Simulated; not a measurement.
# TlBi₂: vibrational heat capacity

TlBi₂, hexagonal, space group P6/mmm (No. 191); a = 5.610 Å and c = 3.365 Å. The phonons behind the curve were computed with PBEsol from force constants that density-functional perturbation theory gave on 2 × 2 × 4 wavevectors, at the computed lattice constants.

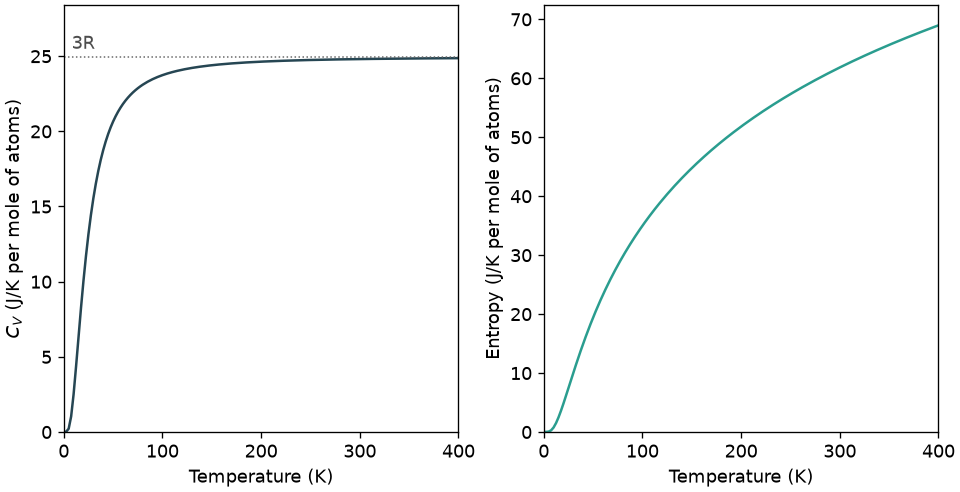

At 300 K the heat capacity is 24.8 J/K per mole of atoms, 99 % of the classical 3R = 24.9. It passes half of the classical value at 24 K. The highest phonon frequency is 83 cm⁻¹, which corresponds to 119 K: far below that temperature the stiffest modes are hardly excited. The vibrational entropy at 300 K is 61.8 J/K per mole of atoms. The calculation is harmonic and at constant volume, so a measured heat capacity at constant pressure lies somewhat higher at high temperature.

Run time: 11 min on 4 threads of Arm Neoverse V2, shared host (DFPT phonons, PBEsol, TlBi2, 3 atoms, k-mesh 12×12×16, cutoff 420 eV, q-mesh 2×2×4).
